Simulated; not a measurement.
## Electronic structure of CaH12Br2O6 in real space

The calculation's input:

```
crystal:
  lattice:
    - [8.164, 0.0, 0.0]
    - [-4.082, 7.0702313965, 0.0]
    - [0.0, 0.0, 4.016]
  atoms:
    - { symbol: Ca, position: [0.0, 0.0, 0.0] }
    - { symbol: H, position: [0.7738947353, 0.1093012466, 0.4795958908] }
    - { symbol: H, position: [0.8906987534, 0.6645934887, 0.4795958908] }
    - { symbol: H, position: [0.3354065113, 0.2261052647, 0.4795958908] }
    - { symbol: H, position: [0.1093012466, 0.7738947353, 0.5204041092] }
    - { symbol: H, position: [0.6645934887, 0.8906987534, 0.5204041092] }
    - { symbol: H, position: [0.2261052647, 0.3354065113, 0.5204041092] }
    - { symbol: H, position: [0.4209124341, 0.0971938694, 0.9052869173] }
    - { symbol: H, position: [0.9028061306, 0.3237185648, 0.9052869173] }
    - { symbol: H, position: [0.6762814352, 0.5790875659, 0.9052869173] }
    - { symbol: H, position: [0.0971938694, 0.4209124341, 0.0947130827] }
    - { symbol: H, position: [0.3237185648, 0.9028061306, 0.0947130827] }
    - { symbol: H, position: [0.5790875659, 0.6762814352, 0.0947130827] }
    - { symbol: Br, position: [0.3333333333, 0.6666666667, 0.4113228565] }
    - { symbol: Br, position: [0.6666666667, 0.3333333333, 0.5886771435] }
    - { symbol: O, position: [0.7934019137, 0.0, 0.5] }
    - { symbol: O, position: [0.0, 0.7934019137, 0.5] }
    - { symbol: O, position: [0.2065980863, 0.2065980863, 0.5] }
    - { symbol: O, position: [0.2995738274, 0.0, 0.0] }
    - { symbol: O, position: [0.0, 0.2995738274, 0.0] }
    - { symbol: O, position: [0.7004261726, 0.7004261726, 0.0] }
kpoints:
  mp_grid: { grid: [4, 4, 6] }
scf:
  occupations: { method: fermi_dirac, width: 0.02 }
hamiltonian:
  xc: pbe
  pseudopotentials: { kind: paw, frozen_core: stored }
output:
  forces: true
  stress: true
  populations: true
  efg:
    quadrupole_moments_barn: { Ca: -0.0408, H: 0.00285783, Br: 0.2579, O: -0.02558 }
    contact_densities: true
  write_density: true
  write_potential: true
  elf: true
  volumetric_format: npy
```

Launched as:

```sh
dft run input.yaml --threads 1 --pin off --max-ram 2560MiB --backend cpu --events-out ev --progress --plain --runs-dir out
```

Below, planes, directions and counts refer to the conventional cell (a = 8.16 Å, b = 8.16 Å, c = 4.02 Å, α = 90.00°, β = 90.00°, γ = 120.00°).

Space group P321.

The calculation used an electronic-structure code, DFT, PBE, plane-wave PAW, default files, scalar-relativistic, frozen cores not responding.

In a PAW calculation such maps are meaningful between the atoms, not at the nuclei.

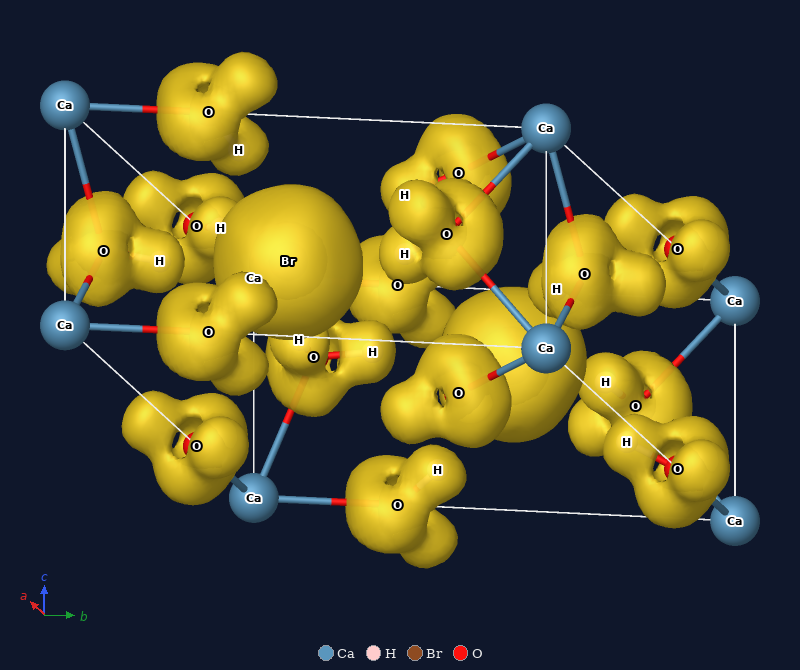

Figure 1. Isosurface of the ELF at 0.75 (yellow), seen at an oblique angle. Only the valence region is drawn (cores and ρ < 0.01 e/Å³ removed). Sticks mark near contacts.

### What do the ELF domains correspond to?

At this value the surface marks out two regions wrapped around Br (the valence shell of each) and six joined regions spread over several atoms (H, O), in which their bonds and any lone pairs are merged, counted in one cell of 21 atoms. Regions shared between cells count once. Profiles from the grid: O–H (0.98 Å): the ELF climbs to about 1 towards the hydrogen, as it does in any bond to H; a covalent bond by its length. Br–H (2.34 Å): the ELF climbs to about 0.95 towards the hydrogen.

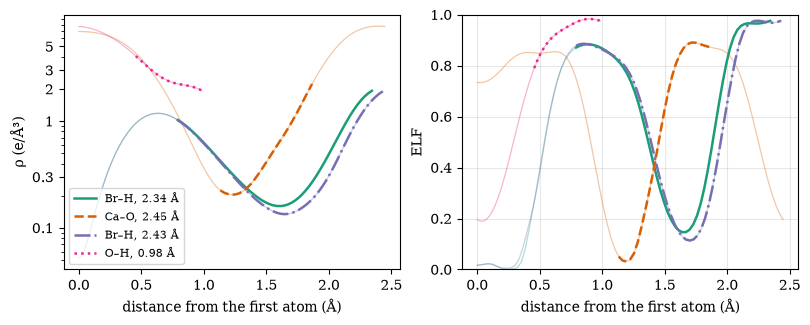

Figure 2. Valence pseudo-density and ELF along straight lines between neighbouring atoms. Thin, pale parts lie inside the atomic spheres.

### What can be read from the curves?

Br–H (2.34 Å): the density is about 0.38 e/Å³ at the midpoint; the ELF climbs to about 0.95 towards the hydrogen.
Ca–O (2.45 Å): ρ is about 0.2 e/Å³ halfway; the ELF peaks at about 0.90 in the valence shell of O, 0.7 Å from its nucleus, and drops to about 0.05 between the two atoms; an ionic contact with no shared pair.
Br–H (2.43 Å): the density is about 0.32 e/Å³ at the midpoint; the ELF climbs to about 0.95 towards the hydrogen.
O–H (0.98 Å): ρ is about 3.7 e/Å³ halfway; the ELF climbs to about 1 towards the hydrogen (a covalent bond by its length).

### Metal or insulator at this level of theory?

It is gapped, with a Kohn–Sham gap of 4.1 eV on the k-point mesh (the band edges may lie off the mesh, which would make the gap smaller).

Timing: the run behind this (21 atoms in its input) took 44 s of wall time on one thread of AMD EPYC 7R43 (Zen 3). The host was shared with other jobs. The program was a development build.
